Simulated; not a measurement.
# Bilayer T-CdBr2 in a field along the normal: induced dipole (PBEsol)

A gate puts a field across bilayer T-CdBr2. How large is the induced dipole, and what happens to the gap?

All values are computed: unnamed code, PBEsol, plane waves, no spin–orbit coupling; sawtooth field with a dipole correction, atoms held at their zero-field places, cell area 13.51 Å². The field is the one in the vacuum. Energy changes count from the zero-field run.

| field (V/Å) | dipole (e·Å) | energy change (meV) | gap on the path (eV) |
| --- | --- | --- | --- |
| 0.05 | 0.034 | -0.9 | 3.05 |
| 0.1 | ? | ? | ? |
| 0.2 | 0.137 | -13.7 | 2.91 |
| 0.3 | 0.205 | -30.8 | 2.79 |
| 0.4 | 0.274 | -54.7 | 2.66 |

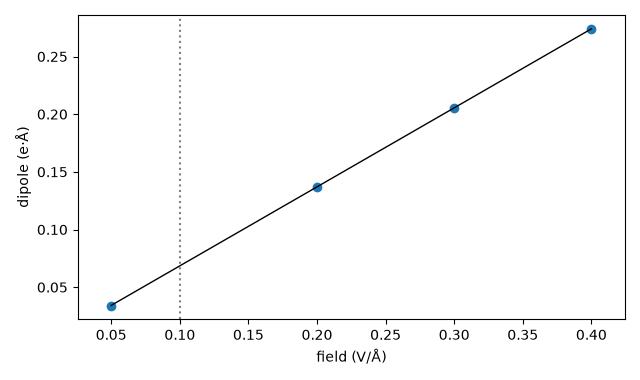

The shown rows (points), the fit (line) and the place of the withheld row (dotted).

**Fit.** A least-squares line through the shown values, as rounded, is dipole = 0.000 + 0.685 × field (V/Å); it misses them by 0.001 e·Å at most. The fit misses the rows by 0.000 e·Å on average, and their plain mean by 0.077 e·Å, so the fit does better. The slope is the electronic polarisability of the cell, α = 0.685 e·Å²/V. It also sets the energy, −αF²/2 for a sheet without a dipole of its own: -54.8 meV at 0.4 V/Å. From the weakest to the strongest field the gap on the path changes by -0.39 eV, since the field shifts the levels of one sheet against the other.

**The withheld row.** The prediction is 0.000 + 0.685 × (0.1) = 0.069 e·Å. The run gave dipole 0.068 e·Å, energy change -3.4 meV, gap on the path 3.01 eV. The miss in dipole is -0.001 e·Å, within the scatter of the fitted rows. The mean of the shown rows would have missed by -0.095 e·Å.

Ions don't move, so the lattice part of the screening is missing; semilocal functionals overestimate polarisabilities somewhat.

Measured cost of this study's runs, whether or not they are used above (CdBr2, 6 atoms, cutoff 420 eV), all on 4 threads of Arm Neoverse V1, shared host:

| run | level | k-mesh | runs | wall time |
| --- | --- | --- | --- | --- |
| relaxation of atoms | PBEsol+D3(BJ) | 6×6×1 | 1 | 6.2 s |
| SCF, states at listed k-points and DOS | PBEsol | 12×12×1 | 1 | 14 s |
| SCF and bands | PBEsol | 12×12×1 | 5 | 28 to 29 s each |
